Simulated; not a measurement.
## MgMn₂O₄: single-point calculation

- system: MgMn₂O₄ (P1, 7 atoms in the cell)
- method: DFT PBE+U, scalar-relativistic, plane waves, PAW, Ueff = 3.9 eV on Mn d, spin-polarised

The structure derives from a Materials Project entry. Figures and captions count atoms from 1; the log counts them from 0 in places.

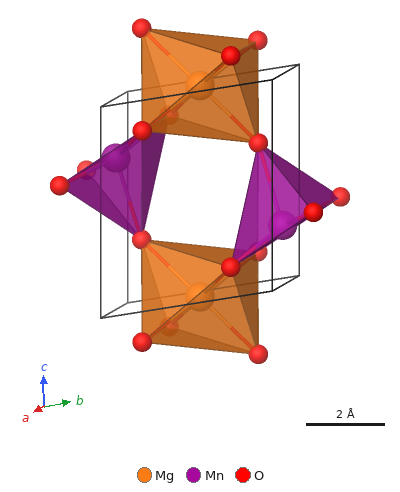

*The input geometry (polyhedral view of the cell of the calculation, seen slightly off an axis; polyhedra are completed across the faces of the cell).*

## Input
```yaml
crystal:
  lattice:
    - [2.9002059306, 0.0, 0.0]
    - [1.4400389511, 5.029000298, 0.0]
    - [0.0006910716, 1.1753691332, 5.3708909901]
  atoms:
    - { symbol: Mg, position: [0.5, 0.5, 0.0] }
    - { symbol: Mn, position: [0.7747836452, 0.05389161, 0.73470597], spin: 3.41 }
    - { symbol: Mn, position: [0.27693682, 0.94610839, 0.26529403], spin: 3.41 }
    - { symbol: O, position: [0.88028262, 0.73902213, 0.13772208], spin: 0.02 }
    - { symbol: O, position: [0.34254945, 0.81496343, 0.67643357], spin: -0.03 }
    - { symbol: O, position: [0.11971738, 0.26097787, 0.86227792], spin: 0.02 }
    - { symbol: O, position: [0.65745055, 0.18503657, 0.32356643], spin: -0.03 }
magnetization:
  spin_polarized: true
basis:
  ecutwfc: 420
  fft_grid_basis: typed
kpoints:
  mp_grid: { grid: [10, 6, 6] }
hamiltonian:
  xc: pbe
  hubbard: { sites: [{ species: Mn, l: d, u_eff: 3.9 }] }
  pseudopotentials: { kind: paw }
scf:
  occupations: { method: gaussian, width: 0.05 }
output:
  forces: true
  stress: true
  eigenvalues: true
  bader: true
  write_density: true
  volumetric_format: npy
  populations: true
```

Run on 2 threads of AMD EPYC (Zen 3), 189 GiB of memory available, shared host.

Command:
```bash
dft run input.yaml --threads 2 --pin off --max-ram 4096MiB --backend cpu --events-out ev --progress --plain --runs-dir out
```

## Output
```
Mg: projections on atomic orbitals take those of the free atom [He] 2s2 2p6 3s2, of charge +0.00 (hamiltonian.pseudopotentials.projection_atoms); the dataset's partial waves leave at most 2.0e-8 of an orbital's norm unspanned inside its sphere
Mn: projections on atomic orbitals take those of the free atom [Ne] 3s2 3p6 3d5 4s2, of charge +0.00 (hamiltonian.pseudopotentials.projection_atoms); the dataset's partial waves leave at most 9.0e-7 of an orbital's norm unspanned inside its sphere
O: projections on atomic orbitals take those of the free atom [He] 2s2 2p4, of charge +0.00 (hamiltonian.pseudopotentials.projection_atoms); the dataset's partial waves leave at most 1.9e-8 of an orbital's norm unspanned inside its sphere
Engine: dft, x86_64-unknown-linux-gnu
Pseudopotentials: kind: paw
Pseudopotential: Mg, paw, valence charge 10, recommended cutoff 420 eV (normal), Mg.paw
Pseudopotential: Mn, paw, valence charge 15, recommended cutoff 420 eV (normal), Mn.paw
Pseudopotential: O, paw, valence charge 6, recommended cutoff 420 eV (normal), O.paw
Functional definition: PBE
  parameter kappa = 0.804
  parameter beta = 0.06672455060314922
  exchange = pbe_x(kappa = kappa, mu = beta*pi^2/3)
  correlation = pbe_c(beta = beta)
Crystal: 7 atoms, lattice volume = 78.335 Å³
Basis set: ecut = 420 eV, 1525 PW (Γ), exchange–correlation on 40×72×80 points (8 copies of the dense FFT grid, shifted against one another)
Bands: 43, of which v1, the nominal top of the filled ones, is band 32 counted from 1 (31 counted from 0)
Symmetry: 1 space group operations
Space group: P1 (ITA 1), of the structure as read, at distance tolerance 4.3e-5 Å
Magnetic group: BNS 1.1 (UNI 1), of the structure as read, at distance tolerance 4.3e-5 Å
k-points: 184 of 360 (time reversal used)
Non-local potential: Mg, projectors of the file, l = 0: 3, l = 1: 2, l = 2: 1
Non-local potential: Mn, projectors of the file, l = 0: 3, l = 1: 2, l = 2: 3, l = 3: 1
Non-local potential: O, projectors of the file, l = 0: 2, l = 1: 2, l = 2: 1
PAW form: soft (Blöchl's): semilocal exchange-correlation on the pseudo side does not see the compensation charge
PAW one-centre angular grid: Mg, 110 points (default); XC on 64 Gauss nodes
PAW one-centre angular grid: Mn, 590 points (default); XC on 64 Gauss nodes
PAW one-centre angular grid: O, 110 points (default); XC on 64 Gauss nodes
Initial density: superposition of atomic densities (chi_scale 0.1, normalization cell, long waves kept (reshape's long-wave potential 0.08 eV rms))
Starting moments: Σ|m| = 6.92 μB on 6 of 7 sites
Initial wavefunctions: pseudopotential atomic-orbital guess
Functional: x = pbe(κ = 0.804, μ = 0.2195149727645171), c = pbe(β = 0.06672455060314922)
SCF iter   1: F=—  HF=-11993.314408 eV  |F-HF|=—  |Δ(HF+E_count)|=         —  Δρ=1.35e-1 (↑1.35e-1 ↓7.23e-2)  dr2=3.06e1  dr2_m=1.45e0  M=7.974 μB ∫|m|=8.178 μB  β_m=1.00  ethr=3.10e-3  ⟨swp⟩=6.1  Hψ=57793  notcnv=0  defer=13
preconditioner: auto → Kerker (q_TF=auto, 2.638 Å⁻¹)  [metal: Δε(μ)=0.006 eV  Ē_g=11.400 eV  σ=0.050 eV  W_gap=0.07  n_scr=28 (ndim 8)  ℏωp=26.5 eV  f_vac=0.051  D(μ)=2.10/eV (n_scr^D=8)]
spin=Collinear: Kerker preconditioning applied to the charge; magnetization (m = ρ↑ − ρ↓) channel mixes plain (no charge-response kernel on spin).
SCF iter   2: F=—  HF=-11989.984758 eV  |F-HF|=—  |Δ(HF+E_count)|=    3.33e0  Δρ=4.14e-2 (↑4.14e-2 ↓3.16e-2)  dr2=1.89e0  dr2_m=5.32e-1  M=8.000 μB ∫|m|=8.502 μB  β_m=0.30  ethr=3.10e-3  ⟨swp⟩=3.0  Hψ=36008  notcnv=0  defer=1178
preconditioner: auto → Resta (q_TF=auto, 2.638 Å⁻¹)  ε∞=5.8  [insulator: Δε(μ)=0.071 eV  Ē_g=12.168 eV  σ=0.050 eV  W_gap=0.68  n_scr=28 (ndim 8)  ℏωp=26.5 eV  f_vac=0.048  D(μ)=0.07/eV (n_scr^D=0)  ε∞_Penn≈5.8]
spin=Collinear: Resta preconditioning applied to the charge; magnetization (m = ρ↑ − ρ↓) channel mixes plain (no charge-response kernel on spin).
SCF iter   3: F=—  HF=-11990.446952 eV  |F-HF|=—  |Δ(HF+E_count)|=   4.62e-1  Δρ=2.94e-2 (↑2.94e-2 ↓2.33e-2)  dr2=9.65e-1  dr2_m=2.81e-1  M=8.000 μB ∫|m|=8.507 μB  β_m=0.30  ethr=2.95e-3  ⟨swp⟩=2.0  Hψ=19223  notcnv=0  defer=1242
SCF iter   4: F=—  HF=-11990.732517 eV  |F-HF|=—  |Δ(HF+E_count)|=   2.86e-1  Δρ=1.72e-2 (↑1.72e-2 ↓1.52e-2)  dr2=1.27e-1  dr2_m=1.52e-1  M=8.000 μB ∫|m|=8.508 μB  β_m=0.30  ethr=1.51e-3  ⟨swp⟩=2.9  Hψ=25777  notcnv=0  defer=1242
SCF iter   5: F=—  HF=-11990.945354 eV  |F-HF|=—  |Δ(HF+E_count)|=   2.13e-1  Δρ=1.50e-2 (↑8.25e-3 ↓1.50e-2)  dr2=1.12e-1  dr2_m=7.92e-2  M=8.000 μB ∫|m|=8.487 μB  β_m=0.30  ethr=1.99e-4  ⟨swp⟩=2.3  Hψ=24352  notcnv=0  defer=1242
SCF iter   6: F=—  HF=-11991.046731 eV  |F-HF|=—  |Δ(HF+E_count)|=   1.01e-1  Δρ=9.94e-3 (↑6.30e-3 ↓9.94e-3)  dr2=3.24e-2  dr2_m=4.37e-2  M=8.000 μB ∫|m|=8.484 μB  β_m=0.30  ethr=1.76e-4  ⟨swp⟩=2.3  Hψ=22054  notcnv=0  defer=1242
Mixer restart at iter 6: flushing history
spin-set hold released at iteration 6 (site moments contracting): the magnetisation degrees of freedom join the quasi-Newton model from the next iteration; the mixer history was flushed
SCF iter   7: F=—  HF=-11991.101513 eV  |F-HF|=—  |Δ(HF+E_count)|=   5.48e-2  Δρ=6.74e-3 (↑4.90e-3 ↓6.74e-3)  dr2=1.37e-2  dr2_m=2.26e-2  M=8.000 μB ∫|m|=8.476 μB  β_m=0.65  ethr=5.07e-5  ⟨swp⟩=2.2  Hψ=19750  notcnv=0  defer=1245
SCF iter   8: F=—  HF=-11991.167820 eV  |F-HF|=—  |Δ(HF+E_count)|=   6.63e-2  Δρ=2.74e-3 (↑2.74e-3 ↓1.04e-3)  dr2=8.81e-3  dr2_m=1.26e-3  M=8.000 μB ∫|m|=8.437 μB  β_m=0.59  ethr=2.14e-5  ⟨swp⟩=2.0  Hψ=27087  notcnv=0  defer=1243
SCF iter   9: F=—  HF=-11991.167482 eV  |F-HF|=—  |Δ(HF+E_count)|=   3.38e-4  Δρ=1.05e-3 (↑7.90e-4 ↓1.05e-3)  dr2=6.20e-4  dr2_m=4.77e-4  M=8.000 μB ∫|m|=8.432 μB  β_m=0.79  ethr=1.38e-5  ⟨swp⟩=2.1  Hψ=23155  notcnv=0  defer=1242
SCF iter  10: F=—  HF=-11991.168749 eV  |F-HF|=—  |Δ(HF+E_count)|=   1.27e-3  Δρ=4.91e-4 (↑4.91e-4 ↓2.12e-4)  dr2=1.38e-4  dr2_m=7.12e-5  M=8.000 μB ∫|m|=8.412 μB  β_m=0.90  ethr=9.68e-7  ⟨swp⟩=2.0  Hψ=26552  notcnv=0  defer=1242
SCF iter  11: F=—  HF=-11991.168878 eV  |F-HF|=—  |Δ(HF+E_count)|=   1.29e-4  Δρ=1.47e-4 (↑1.47e-4 ↓7.21e-5)  dr2=3.32e-5  dr2_m=1.62e-6  M=8.000 μB ∫|m|=8.405 μB  β_m=0.86  ethr=2.16e-7  ⟨swp⟩=2.0  Hψ=25818  notcnv=0  defer=1242
SCF iter  12: F=—  HF=-11991.168880 eV  |F-HF|=—  |Δ(HF+E_count)|=   1.99e-6  Δρ=7.35e-5 (↑7.35e-5 ↓5.27e-5)  dr2=9.32e-6  dr2_m=4.34e-7  M=8.000 μB ∫|m|=8.403 μB  β_m=0.89  ethr=5.19e-8  ⟨swp⟩=2.0  Hψ=21734  notcnv=0  defer=1242
SCF iter  13: F=—  HF=-11991.168882 eV  |F-HF|=—  |Δ(HF+E_count)|=   1.54e-6  Δρ=4.38e-5 (↑4.38e-5 ↓4.06e-5)  dr2=4.61e-6  dr2_m=4.99e-8  M=8.000 μB ∫|m|=8.403 μB  β_m=0.73  ethr=1.46e-8  ⟨swp⟩=2.0  Hψ=21694  notcnv=0  defer=1242
SCF iter  14: F=—  HF=-11991.168881 eV  |F-HF|=—  |Δ(HF+E_count)|=   5.71e-7  Δρ=1.02e-5 (↑1.02e-5 ↓6.00e-6)  dr2=1.71e-7  dr2_m=2.26e-8  M=8.000 μB ∫|m|=8.403 μB  β_m=0.86  ethr=7.20e-9  ⟨swp⟩=2.0  Hψ=20722  notcnv=0  defer=1242
SCF iter  15: F=—  HF=-11991.168881 eV  |F-HF|=—  |Δ(HF+E_count)|=   1.48e-7  Δρ=1.19e-5 (↑1.19e-5 ↓5.66e-6)  dr2=2.10e-7  dr2_m=1.25e-8  M=8.000 μB ∫|m|=8.403 μB  β_m=0.86  ethr=1.56e-10  ⟨swp⟩=11.2  Hψ=72273  notcnv=0
iter 16 met the thresholds in force, and the SCF goes on: an eigenvalue changes by 0.92 meV, over its tolerance of 0.50 meV (output.eigenvalues, Limitations)
SCF iter  16: F=-11991.168881 eV  HF=-11991.168881 eV  |F-HF|=2.42e-8  |Δ(HF+E_count)|=   5.94e-9  Δρ=5.58e-6 (↑5.58e-6 ↓2.71e-6)  dr2=5.13e-8  dr2_m=2.25e-9  M=8.000 μB ∫|m|=8.403 μB  β_m=0.87  ethr=1.56e-10  ⟨swp⟩=2.7  Hψ=50609  notcnv=0
SCF iter  17: F=-11991.168881 eV  HF=-11991.168881 eV  |F-HF|=1.05e-8  |Δ(HF+E_count)|=   1.03e-8  Δρ=2.95e-6 (↑2.95e-6 ↓2.02e-6)  dr2=1.47e-8  dr2_m=3.92e-10  M=8.000 μB ∫|m|=8.403 μB  ethr=8.01e-11  ⟨swp⟩=2.7  Hψ=54199  notcnv=0
SCF 1 converged in 17 iterations: F = -11991.168881 eV  dr2 = 1.47e-8
  greatest PAW one-centre occupation: 1.002 electrons in one spin orbital (limit 2), on the Mn atom at site 1 (counted from 0), in its partial waves of l = 1
```

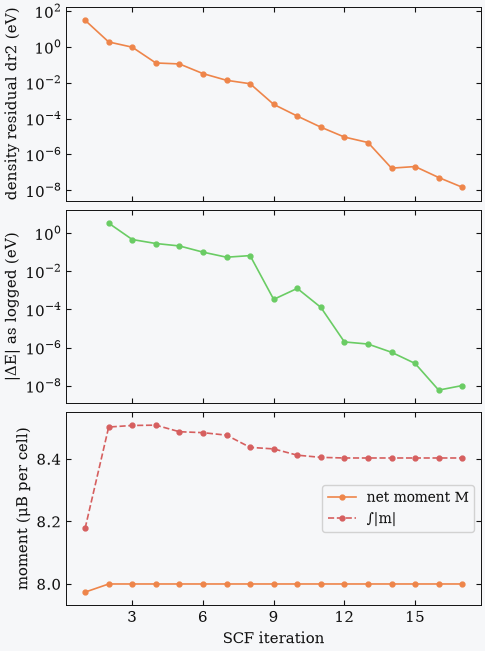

*Convergence of the self-consistent field: density residual dr2, size of the energy change and magnetic moment against the SCF iteration.*

The residual falls almost steadily, with no more than small rises. The net moment stays at 8.0 μB per cell.

```
WARN: an SCF from ferrimagnetic starting moments (0.00, -3.83, 3.87, 0.02, -0.03, 0.02, -0.03 Bohr magnetons, atom by atom) was not made, by what the run has read of turns of its moments that order reads lower: the deck asks for what bars it, or types moments that do (magnetization.spin_polarized, in the input reference, names some of the keys), or the run goes by scf.lower_state_search: light, the default, which as a rule tries one only behind a close that has lost an order of both signs, or on which an open d or half-filled 4f shell of a PAW file has lost a moment that was set nearer to Hund's than to what is left; or, under a Hubbard U, one that names an f shell that the input leaves bare beside given moments, or a larger moment for a shell of low spin that is given one. standard, with a start from the atoms, tries one behind each close (in a relaxation, ahead of its steps or at their end). To set out from that order, type those moments (crystal.atoms[].spin; where shells were raised to Hund's moment, beside crystal.symmetry.detect: false) under scf.lower_state_search: light. The bands of the close that named these starting moments, or of the one ahead of a search that led to it (under cold or Methfessel-Paxton smearing those of the Gaussian ahead of it) read a cost of -6.20 meV for the turn to them, carried on from a small turn (-6.20 by the pairs of d shells alone)
SCF converged after 17 iterations
an eigenvalue changed by more than its tolerance at an iteration that met the thresholds in force, so the SCF went on 1 time: the last check found none over its tolerance
Magnetization: 8.0000 μB (36.0000 up, 28.0000 down)
Absolute magnetization: 8.4225 μB (∫|ρ↑−ρ↓|, with the PAW one-centre terms)
Spin contamination: 0.1598 ħ² per cell (⟨S²⟩ above its minimum at these occupations)
Per-site moments (μB) at R_I (Å): [(0.0030347720094572, 0.8720108501293802), (3.2743656677831643, 0.7614618010473782), (3.4145699686994377, 0.8048265369968874), (0.016830463206315472, 0.8237125354859841), (-0.017927490656042794, 0.7614618010473782), (0.026667633457885153, 0.7799873751376439), (-0.032947664760905916, 0.8048265369968874)]
Free energy (F): -11991.168881 eV
Harris-Foulkes:  -11991.168881 eV  (|F-HF|=1.05e-8)
Internal energy: -11991.168881 eV  (E = F + TS)
E sigma→0 (E₀):  -11991.168881 eV
Fermi energy:    9.289636 eV
--- Per-component energies (eV) ---
  E_band       = -983.203450
  E_kinetic    = 1372.460717
  E_local      = -7761.952748  (includes V_loc(G=0)·N_el)
  E_nonlocal   = 778.294353
  E_hartree    = 3054.786919
  E_xc         = -549.064152
  E_vxc        = -701.690683  (∫ρ·V_xc dr)
  E_hubbard    = 2.971746  (on-site DFT+U / exact-exchange correction)
  E_vhub       = -13.845201  (the Hubbard potential's part of the band-sum identity)
  E_paw        = -3525.617102  (= ΣΔE_a)
  E_vpaw       = -766.058596  (= ΣTr[D̂ρ^β])
  E_aug_tail   = 0.009773  (compensation charges beyond the density's cutoff)
  E_ewald      = -5363.058387
  E_smearing   = -0.000000  (= −TS)
  E_closure    = -0.000000  (closes the sum)
  Σ components = -11991.168881   (vs F -11991.168881, Δ=0.00e0)
--- Forces (eV/Å), atoms counted from 1 ---
  atom   1  Mg     0.00562705    -0.01900184     0.00200519
  atom   2  Mn    -1.96291591     0.03002919    -0.14054623
  atom   3  Mn     0.07463894     0.01026609    -0.00763140
  atom   4  O      0.05011235     0.04901276     0.08697100
  atom   5  O      0.90464327    -0.14239139     0.03965817
  atom   6  O      0.89062094     0.22720055     0.07423207
  atom   7  O      0.03727132    -0.15512610    -0.05469374
  max |Σ_I F_I| component: 1.07e-5 eV/Å
--- Stress (GPa, compression-positive) ---
        0.631649      -0.453233       0.596119
       -0.453234       0.300230       0.396283
        0.596119       0.396283       1.683731
  P = ⅓ Tr σ = 0.8719 GPa (8.719 kbar)
--- Band table (eV; the first three rows and the last of 368) ---
  k-point 0 ↑: bands = ["-72.9287", "-72.8662", "-65.0825", "-41.7154", "-41.6642", "-41.6476", "-41.5888", "-41.4963", "-41.4291", "-31.8548", "-31.8388", "-31.8099", "-9.9656", "-9.0832", "-8.5638", "-8.4819", "1.5359", "1.7847", "2.6973", "3.2338", "3.4550", "3.6735", "3.8962", "4.4979", "4.6852", "4.8060", "4.8770", "5.5992", "5.9542", "6.6122", "6.7046", "7.1141", "7.4639", "7.6339", "8.0890", "8.9376", "10.4787", "10.6470", "12.5745", "16.1152", "18.1229", "18.1572", "18.2236"]
  k-point 1 ↑: bands = ["-72.9286", "-72.8661", "-65.0825", "-41.7154", "-41.6640", "-41.6476", "-41.5888", "-41.4956", "-41.4302", "-31.8548", "-31.8388", "-31.8099", "-9.9192", "-9.1333", "-8.6410", "-8.4047", "1.5076", "1.8580", "2.6055", "3.2716", "3.4001", "3.6883", "3.9388", "4.4249", "4.5904", "4.7686", "5.1479", "5.5751", "6.0715", "6.6497", "6.7145", "7.1087", "7.4329", "7.6151", "7.9705", "8.7569", "10.4754", "10.6391", "12.8804", "16.1743", "17.3624", "18.3081", "18.9301"]
  k-point 2 ↑: bands = ["-72.9284", "-72.8659", "-65.0826", "-41.7153", "-41.6636", "-41.6476", "-41.5887", "-41.4940", "-41.4325", "-31.8548", "-31.8388", "-31.8099", "-9.7987", "-9.2685", "-8.7070", "-8.3313", "1.5114", "1.9450", "2.4508", "3.0759", "3.6172", "3.7313", "4.0315", "4.2727", "4.5065", "4.7074", "5.3757", "5.6023", "6.4085", "6.6546", "6.8443", "7.0787", "7.3403", "7.5515", "7.8204", "8.2775", "10.4707", "10.6231", "13.6658", "15.7375", "17.2775", "18.5398", "19.0278"]
  k-point 183 ↓: bands = ["-68.5772", "-68.5531", "-65.0757", "-37.7582", "-37.7147", "-37.6556", "-37.5904", "-36.8096", "-36.7804", "-31.8909", "-31.8453", "-31.7985", "-8.6293", "-8.5798", "-8.5001", "-8.4785", "2.9944", "3.3422", "3.9654", "4.4191", "5.0644", "5.3725", "5.7363", "5.8564", "5.9888", "6.1159", "6.6736", "6.7386", "11.7479", "11.8114", "12.6541", "12.6927", "12.6964", "12.7308", "12.9636", "13.1098", "13.2407", "13.3134", "16.8912", "18.1337", "18.8306", "19.0654", "19.9245"]
Occupation matrices written to [file]
--- Löwdin populations: 7 sites ---
  site symbol       q [e]    m [muB]
     0     Mg      8.4275     0.0092
     1     Mn     13.6021     3.9113
     2     Mn     13.5888     3.9500
     3      O      7.0691     0.0346
     4      O      6.9361     0.0046
     5      O      7.0647     0.0508
     6      O      6.9437    -0.0155
  spilling = 0.005753 (of n_electrons = 64.000000)
--- Bader charges: 7 sites ---
  site symbol  charge [e]  shift [e]    m [muB]
     0     Mg      1.7345     0.0039     0.0042
     1     Mn      1.7256     0.0042     3.8573
     2     Mn      1.7288     0.0036     3.8915
     3      O     -1.3685     0.0026     0.0817
     4      O     -1.2251     0.0032     0.0441
     5      O     -1.3679     0.0029     0.0947
     6      O     -1.2275     0.0029     0.0266
  estimated error of the sums over rays = 3.6e-4 e
```

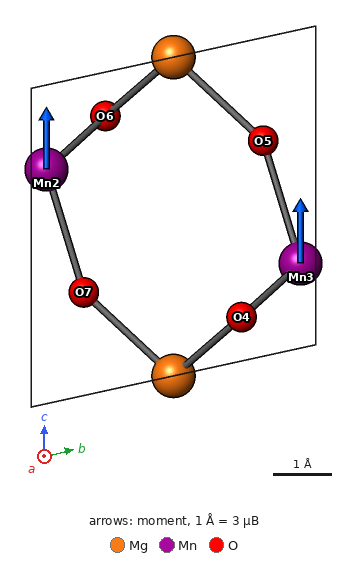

*Magnetic moments of the sites as blue arrows (ball-and-stick view of the cell of the calculation, along the a axis; atoms are numbered from 1 in the order of the input); small moments hardly show. The run is collinear, so the axis drawn is arbitrary.*

Site moments: Mn3 (3.41 μB); Mn2 (3.27 μB). They are counted near the atoms and needn't add up to the moment of the cell.

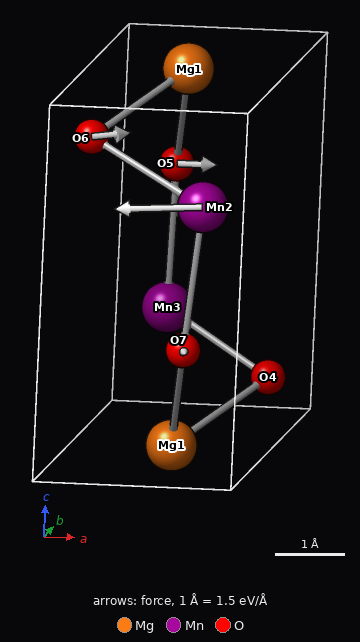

*Forces on the atoms as white arrows (ball-and-stick view of the cell of the calculation, seen slightly off an axis; atoms are numbered from 1 in the order of the input); the smallest are left out.*

The largest act on Mn2 (1.97 eV/Å); O5, O6 (0.92 eV/Å). The geometry is not a stationary point of this energy.

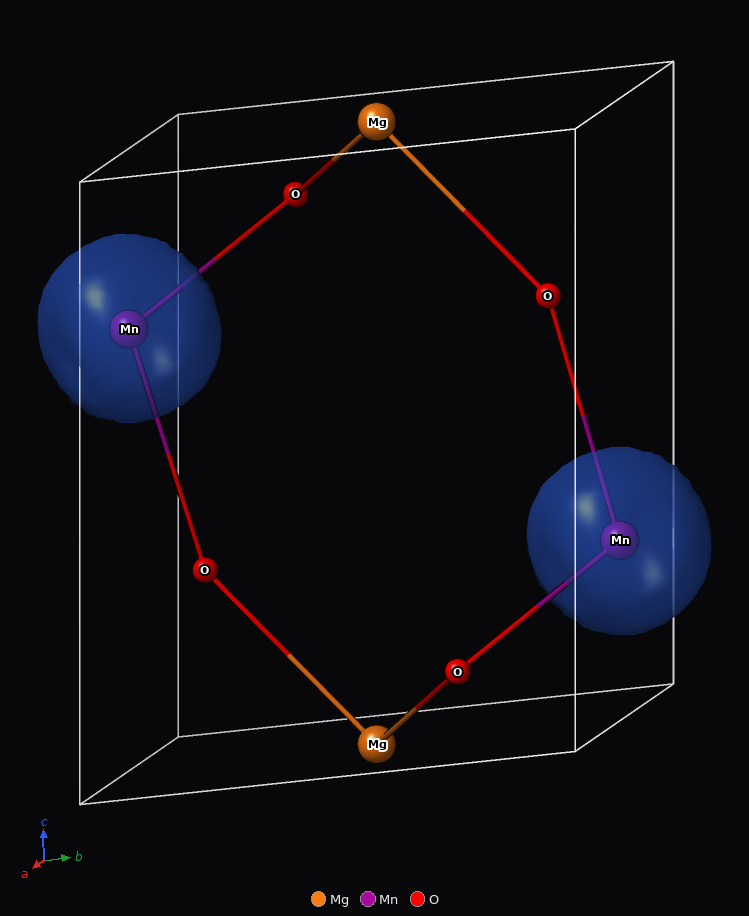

*Isosurface of the magnetisation density (up minus down) at +0.4 e/Å³ (blue), seen slightly off an axis. Sticks mark near contacts. The outline is the cell set on symmetry axes.*

The cell of the calculation (7 atoms) carries 8.0 μB net. Core electrons are frozen (PAW), so the fields are smoothed inside the atomic spheres.

## Results in brief

- outcome: converged
- space group (tolerance 0.01 Å): P1 (1)
- electrons treated: 64
- free energy: −11991.1689 eV
- Fermi energy: 9.290 eV
- gap on the k-point mesh: 0.71 eV
- net moment of the cell: 8.00 μB
- integrated absolute moment: 8.42 μB
- pressure: 0.87 GPa
- largest force (length of the vector): 1.968 eV/Å
- wall time: 7.2 min (CPU time 12 min)
- peak memory: 1.3 GiB

## Notes

The electronic state found may not be the lowest one. The program warns: another magnetic order may lie lower.
